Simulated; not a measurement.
**SiCF (quartet): correlated methods under varied settings**

Aim: run SiCF (quartet) at one geometry under a spread of methods and options, and see what each costs and gives.

Computed with an electronic-structure code, Gaussian basis. Level: the settings change from run to run.

28 further runs of the same task are left out: 8 for a known fault of the program, 11 that didn't finish, 9 set aside as unsound or not needed.

## Step 1: What is computed

The geometry is a PBE0/def2-TZVP stationary point (not a proven minimum) of the parent state, kept for this charge and spin.

3 atoms, charge 0, spin multiplicity 4.

Atoms are counted from 1 here; the program's logs count them from 0.

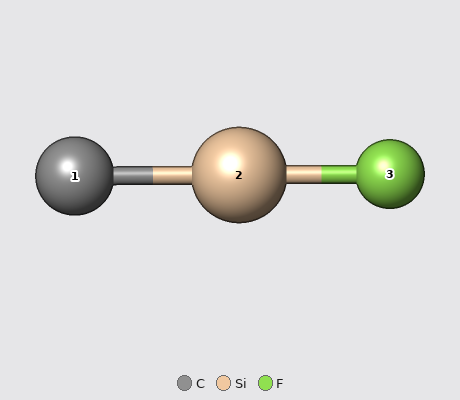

The geometry (carbon grey, silicon light orange, fluorine green); atoms are numbered from 1 in the order of the file.

## Step 2: HF/6-31G*

File in.yaml:

```yaml
crystal:
  periodic: [false, false, false]
  atoms:
    - {symbol: C, position_ang: [0.000000, 0.000000, 1.682800]}
    - {symbol: Si, position_ang: [0.000000, 0.000000, -0.047400]}
    - {symbol: F, position_ang: [0.000000, 0.000000, -1.635400]}
basis:
  gaussian: {orbitals: "6-31G*"}
magnetization: {spin_polarized: false, initial_magnetization: 3}
hamiltonian: {xc: hf}
output: {forces: true, orbitals: {seedname: orbitals}}
```

Command:

```bash
$ dft run in.yaml --threads 1 --pin off --events-out ev --progress --plain --max-ram 2393MiB
```

Output:

```text
Functional definition: HF
  name "HF"
  cite "Fock, Z. Phys. 61, 126 (1930) doi:10.1007/BF01340294"
  parent pbe
  exchange = exact_x
  correlation = 0
436 factors; integrals over basis functions are off by at most 1.2e-3 eV
mean field evaluation 1: about -11590.9043 eV, gradient 2.4e1 eV
mean field evaluation 2: about -11590.9434 eV, gradient 2.4e1 eV
mean field evaluation 4: about -11592.2133 eV, gradient 1.3e0 eV
mean field evaluation 8: about -11592.2293 eV, gradient 2.7e-1 eV
mean field evaluation 16: about -11591.6369 eV, gradient 4.5e0 eV
mean field evaluation 32: about -11591.3361 eV, gradient 5.8e0 eV
mean field evaluation 64: about -11587.1717 eV, gradient 1.3e1 eV
mean field evaluation 96: about -11591.6643 eV, gradient 1.8e1 eV
mean field -11592.23620689 eV, -426.0068231031 hartree, gradient 1.5e-5 eV, S^2 3.750000; 1 other end points of the search recorded, 0 dependent functions left out
the calculation of the forces begins
reference -11592.23620689 eV, -426.0068231031 hartree; 16, 13 occupied and 33, 36 virtual orbitals, 436 factors
Total energy: -11592.23620689 eV, -426.0068231031 hartree
Atom 0 at     0.000000     0.000000     1.682800 Å, force     0.000000     0.000000     2.459211 eV/Å
Atom 1 at     0.000000     0.000000    -0.047400 Å, force     0.000000    -0.000000    -1.912260 eV/Å
Atom 2 at     0.000000     0.000000    -1.635400 Å, force    -0.000000     0.000000    -0.546951 eV/Å
Dipole moment:    -0.000000    -0.000000    -0.253330 e Å
```

It took 0.63 s on 1 thread of Arm Neoverse V2, shared host.

## Step 3: CASSCF(7,7)/cc-pVDZ

in.yaml, as its differences from that of step 2:

```diff
@@ -7,5 +7,6 @@
 basis:
-  gaussian: {orbitals: "6-31G*"}
+  gaussian: {orbitals: cc-pVDZ}
 magnetization: {spin_polarized: false, initial_magnetization: 3}
-hamiltonian: {xc: hf}
-output: {forces: true, orbitals: {seedname: orbitals}}
+correlation: {active_space: {window: {electrons: 7, orbitals: 7}, states: [{multiplicity: 4, weights: [0.5, 1, 1]}, {multiplicity: 6, weights: [1]}]}}
+accuracy: high
+output: {forces: true}
```

The command is unchanged.

Output, cut to the lines that bear on the results:

```text
Functional definition: HF
  name "HF"
  cite "Fock, Z. Phys. 61, 126 (1930) doi:10.1007/BF01340294"
  parent pbe
[...]
890 factors; integrals over basis functions are off by at most 3.3e-9 eV
[...]
mean field -11592.73293655 eV, -426.0250775816 hartree, gradient 2.8e-8 eV, S^2 3.750000; 2 other end points of the search recorded, 0 dependent functions left out
reference -11592.73293655 eV, -426.0250775816 hartree; 16, 13 occupied and 30, 33 virtual orbitals, 890 factors
state -11594.17054704 eV, -426.0779087926 hartree
state -11593.31343968 eV, -426.0464106781 hartree
state -11593.21809374 eV, -426.0429067796 hartree
state -11591.19648557 eV, -425.9686140497 hartree
[...]
Total energy: -11592.80379786 eV, -426.0276816868 hartree
Atom 0 at     0.000000     0.000000     1.682800 Å, force     0.000000     0.000000     3.281754 eV/Å
Atom 1 at     0.000000     0.000000    -0.047400 Å, force     0.000000    -0.000000    -0.498603 eV/Å
Atom 2 at     0.000000     0.000000    -1.635400 Å, force    -0.000000    -0.000000    -2.783151 eV/Å
Dipole moment:    -0.000000    -0.000000     0.264354 e Å
```

Wall time 3.7 s (1 thread of Arm Neoverse V2, shared host).

From the report: 441 determinants; active occupations (of the averaged states) 1.98, 1.25, 1.18, 1.16, 0.88, 0.43, 0.13.

## Step 4: FCI/STO-3G

File in.yaml:

```yaml
crystal:
  periodic: [false, false, false]
  atoms:
    - {symbol: C, position_ang: [0.000000, 0.000000, 1.682800]}
    - {symbol: Si, position_ang: [0.000000, 0.000000, -0.047400]}
    - {symbol: F, position_ang: [0.000000, 0.000000, -1.635400]}
basis:
  gaussian: {orbitals: STO-3G}
magnetization: {spin_polarized: false, initial_magnetization: 3}
correlation: {method: fci, electrons: outside_noble_gas}
```

The command is unchanged.

Output, cut to the lines that bear on the results:

```text
Functional definition: HF
  name "HF"
  cite "Fock, Z. Phys. 61, 126 (1930) doi:10.1007/BF01340294"
  parent pbe
[...]
318 factors; integrals over basis functions are off by at most 3.1e-8 eV
[...]
mean field -11447.63330620 eV, -420.6927645184 hartree, gradient 7.4e-6 eV, S^2 3.750000; 15 other end points of the search recorded, 0 dependent functions left out
[...]
determinant -11447.60916869 eV, -420.6918774811 hartree, with singles and doubles -11450.39636346 eV, -420.7943049997 hartree
determinant -11447.00727446 eV, -420.6697582762 hartree, with singles and doubles -11450.63236034 eV, -420.8029777250 hartree
determinant -11445.70634260 eV, -420.6219499120 hartree, with singles and doubles -11449.52974636 eV, -420.7624574089 hartree
determinant -11447.60916869 eV, -420.6918774811 hartree, with singles and doubles -11450.44764450 eV, -420.7961895433 hartree
determinant -11447.00727446 eV, -420.6697582762 hartree, with singles and doubles -11450.63559256 eV, -420.8030965068 hartree
7 core orbitals not correlated: weight in the atoms' cores, before any rotation towards them, 0.999 or more for the frozen orbitals, at most 0.000 for the correlated occupied ones
reference -11447.60916869 eV, -420.6918774811 hartree; 9, 6 occupied and 3, 6 virtual orbitals, 318 factors
state -11451.11552286 eV, -420.8207336203 hartree
7 core orbitals not correlated: weight in the atoms' cores, before any rotation towards them, 0.999 or more for the frozen orbitals, at most 0.000 for the correlated occupied ones
state -11451.11497597 eV, -420.8207135222 hartree
Total energy: -11451.11552286 eV, -420.8207336203 hartree
```

Wall time 3.1 s (1 thread of Arm Neoverse V2, shared host).

From the report: 50,820 determinants, symmetry A2.

## Step 5: BCCD(T) on ROHF/STO-3G

in.yaml, as its differences from that of step 4:

```diff
@@ -9,2 +9,4 @@
 magnetization: {spin_polarized: false, initial_magnetization: 3}
-correlation: {method: fci, electrons: outside_noble_gas}
+correlation: {method: bccd_t, electrons: all, diis_vectors: 12}
+scf: {lower_state_search: light}
+output: {forces: true}
```

Same command.

Output, cut to the lines that bear on the results:

```text
Functional definition: HF
  name "HF"
  cite "Fock, Z. Phys. 61, 126 (1930) doi:10.1007/BF01340294"
  parent pbe
[...]
229 factors; integrals over basis functions are off by at most 2.7e-5 eV
[...]
mean field -11447.63316327 eV, -420.6927592656 hartree, gradient 6.0e-6 eV, S^2 3.750000; 21 other end points of the search recorded, 0 dependent functions left out
[...]
determinant -11447.63316327 eV, -420.6927592656 hartree, with singles and doubles -11450.54841100 eV, -420.7998926437 hartree
determinant -11447.60902991 eV, -420.6918723813 hartree, with singles and doubles -11450.46161394 eV, -420.7967029106 hartree
determinant -11447.00711391 eV, -420.6697523762 hartree, with singles and doubles -11450.70325459 eV, -420.8055830409 hartree
determinant -11445.71142134 eV, -420.6221365525 hartree, with singles and doubles -11449.61261902 eV, -420.7655029226 hartree
[...]
determinant -11447.60902991 eV, -420.6918723813 hartree, with singles and doubles -11450.51226175 eV, -420.7985641834 hartree
determinant -11447.00711391 eV, -420.6697523762 hartree, with singles and doubles -11450.70659087 eV, -420.8057056468 hartree
[...]
reference -11447.00711391 eV, -420.6697523762 hartree; 16, 13 occupied and 3, 6 virtual orbitals, 229 factors
second order -3.03123617 eV of doubles, -0.12741218 eV of singles
cycle   1  -3.61910914 eV  change    8.0e-2 eV  update   2.7e-2
[...]
cycle  13  -3.62965662 eV  change   -5.4e-6 eV  update   2.7e-6
perturbative correction -0.46619230 eV, -0.0171322509 hartree
[...]
Total energy: -11451.10296283 eV, -420.8202720478 hartree
Atom 0 at     0.000000     0.000000     1.682800 Å, force    -0.000000    -0.000000     5.198225 eV/Å
Atom 1 at     0.000000     0.000000    -0.047400 Å, force     0.000000     0.000000    -1.102773 eV/Å
Atom 2 at     0.000000     0.000000    -1.635400 Å, force    -0.000000    -0.000000    -4.095452 eV/Å
Dipole moment:    -0.000000    -0.000000    -0.325421 e Å
```

Wall time 3 s (1 thread of Arm Neoverse V2, shared host).

From the report: correlation -4.0958 eV; largest double amplitude 0.13.

## Step 6: NEVPT2(13,8)/cc-pVDZ

File in.yaml:

```yaml
crystal:
  periodic: [false, false, false]
  atoms:
    - {symbol: C, position_ang: [0.000000, 0.000000, 1.682800]}
    - {symbol: Si, position_ang: [0.000000, 0.000000, -0.047400]}
    - {symbol: F, position_ang: [0.000000, 0.000000, -1.635400]}
basis:
  gaussian: {orbitals: cc-pVDZ}
magnetization: {spin_polarized: false, initial_magnetization: 3}
correlation: {method: sc_nevpt2, electrons: outside_noble_gas, active_space: {window: {electrons: 13, orbitals: 8}, states: [{multiplicity: 4, weights: [0.5, 0.5, 1, 0.5]}]}}
accuracy: high
output: {forces: true}
```

The command is unchanged.

Output, cut to the lines that bear on the results:

```text
Functional definition: HF
  name "HF"
  cite "Fock, Z. Phys. 61, 126 (1930) doi:10.1007/BF01340294"
  parent pbe
[...]
890 factors; integrals over basis functions are off by at most 3.3e-9 eV
[...]
mean field -11592.73293655 eV, -426.0250775816 hartree, gradient 2.8e-8 eV, S^2 3.750000; 2 other end points of the search recorded, 0 dependent functions left out
reference -11592.73293655 eV, -426.0250775816 hartree; 16, 13 occupied and 30, 33 virtual orbitals, 890 factors
state -11592.51329926 eV, -426.0170060602 hartree
state -11591.22820164 eV, -425.9697795936 hartree
state -11591.22820164 eV, -425.9697795936 hartree
state -11587.83504626 eV, -425.8450834335 hartree
state -11592.51329926 eV, -426.0170060602 hartree; corrected -11601.46825152 eV, -426.3460944858 hartree
state -11591.22820164 eV, -425.9697795936 hartree; corrected -11599.90436928 eV, -426.2886228734 hartree
state -11591.22820164 eV, -425.9697795936 hartree; corrected -11599.90436928 eV, -426.2886228734 hartree
state -11587.83504626 eV, -425.8450834335 hartree; corrected -11597.32488203 eV, -426.1938284654 hartree
an earlier search ended where averaged states of different weights were degenerate, so these states were given the mean of their weights and the orbitals were optimised with it
WARN: 1 active orbitals are nearly empty or full. The corrections depend on them more than the energy does, and are more stable in an active space without them
[...]
Total energy: -11599.70124828 eV, -426.2811583143 hartree
Atom 0 at     0.000000     0.000000     1.682800 Å, force     0.000000     0.000000     0.767578 eV/Å
Atom 1 at     0.000000     0.000000    -0.047400 Å, force    -0.000000    -0.000000     2.805538 eV/Å
Atom 2 at     0.000000     0.000000    -1.635400 Å, force     0.000000     0.000000    -3.573116 eV/Å
Dipole moment:    -0.000000    -0.000000    -0.016433 e Å
```

Wall time 3.9 s (1 thread of Arm Neoverse V2, shared host).

From the report: 16 determinants; active occupations (of the averaged states) 2.00, 2.00, 2.00, 2.00, 1.30, 1.30, 1.20, 1.20. The report marks this result as in doubt.

## Step 7: CCSD(T)/STO-3G

File in.yaml:

```yaml
crystal:
  periodic: [false, false, false]
  atoms:
    - {symbol: C, position_ang: [0.000000, 0.000000, 1.682800]}
    - {symbol: Si, position_ang: [0.000000, 0.000000, -0.047400]}
    - {symbol: F, position_ang: [0.000000, 0.000000, -1.635400]}
basis:
  gaussian: {orbitals: STO-3G}
magnetization: {spin_polarized: true, initial_magnetization: 3}
hamiltonian: {xc: {name: r2SCAN}}
correlation: {method: ccsd_t, electrons: outside_noble_gas}
accuracy: high
```

The command is unchanged.

Output, cut to the lines that bear on the results:

```text
Functional definition: r2SCAN
  name "r2SCAN"
  cite "Furness, Kaplan, Ning, Perdew & Sun, J. Phys. Chem. Lett. 11, 8208 (2020) doi:10.1021/acs.jpclett.0c02405"
  cite "Furness, Kaplan, Ning, Perdew & Sun, J. Phys. Chem. Lett. 11, 9248 (2020) doi:10.1021/acs.jpclett.0c03077"
  parent r2scan
[...]
326 factors; integrals over basis functions are off by at most 1.3e-8 eV
[...]
mean field -11476.37090612 eV, -421.7488518362 hartree, gradient 3.3e-8 eV, S^2 3.752814; 10 other end points of the search recorded, 0 dependent functions left out
7 core orbitals not correlated: weight in the atoms' cores, before any rotation towards them, 0.999 or more for the frozen orbitals, at most 0.000 for the correlated occupied ones
reference -11446.43185305 eV, -420.6486119294 hartree; 9, 6 occupied and 3, 6 virtual orbitals, 326 factors
second order -3.76472632 eV of doubles, -0.75084132 eV of singles
cycle   1  -3.18268447 eV  change     1.2e0 eV  update   2.2e-1
[...]
cycle  26  -4.04880972 eV  change    1.1e-9 eV  update   1.8e-9
perturbative correction -0.51537592 eV, -0.0189397159 hartree
Total energy: -11450.99603870 eV, -420.8163426582 hartree
```

Wall time 16 s (1 thread of Arm Neoverse V2, shared host).

From the report: ⟨S²⟩ of the determinant 3.753 (pure quartet: 3.75); correlation -4.5642 eV; T1 0.014; largest double amplitude 0.13. The orbitals are Kohn-Sham ones, so correlation energy and T1 don't compare with those on Hartree-Fock orbitals.

## Step 8: The runs in one table

 † marks a result that the program doubts.

```tsv
level	correlated	functions	energy (eV)	time
HF/6-31G*		49	-11592.2362	0.63 s
CASSCF(7,7)/cc-pVDZ (mean of several states)		46	-11592.8038	3.7 s
FCI/STO-3G	outside noble gas	19	-11451.1155	3.1 s
BCCD(T) on ROHF/STO-3G	all	19	-11451.1030	3 s
NEVPT2(13,8)/cc-pVDZ (mean of several states) †	outside noble gas	46	-11599.7012	3.9 s
CCSD(T)/STO-3G (on r2SCAN orbitals)	outside noble gas	19	-11450.9960	16 s
```

## Step 9: What came out

| quantity | value |
| --- | --- |
| runs | 6 |
| quickest | HF/6-31G*, 0.63 s |
| slowest | CCSD(T)/STO-3G (on r2SCAN orbitals), 16 s |

In words: Total energies in different bases, with other cores or another treatment of relativity can't be set against each other. CCSD(T)/STO-3G (on r2SCAN orbitals) took 25 times as long as HF/6-31G*; the jobs differ in more than the method.
